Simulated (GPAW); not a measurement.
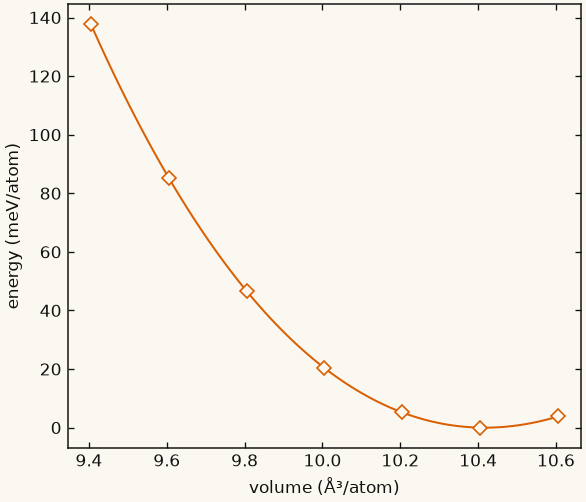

The figure shows the energy against volume for W₃N₄, space group Pm-3m (No. 221).

Cell as given: a = 4.122 Å, b = 4.122 Å, c = 4.122 Å, α = 90.00°, β = 90.00°, γ = 90.00°; 7 atoms.

Calculation (GPAW 26.7.0): PAW DFT in plane waves, on a grid or in atomic orbitals, no spin polarisation; energies at scaled volumes of the given cell, shape and fractions fixed, counted from the fit's minimum, third-order Birch-Murnaghan fit. Level: PBEsol.

```csv
setting,value
k mesh,7×7×7
occupations,Fermi–Dirac
smearing width,0.05 eV
potentials,PAW data sets made by gpaw setup for the functional
wave cutoff,800 eV
program settings,basis pw
```

Question: What equilibrium volume and bulk modulus follow from the curve?

Answer: A third-order Birch–Murnaghan fit gives V0 = 10.42 Å³/atom, B0 = 372 GPa and B′ = 4.5.

The PBEsol equation of state behind this (7 atoms in its input) took 8.7 min on one thread of Arm Neoverse V2. The host was shared, so the time is rough.
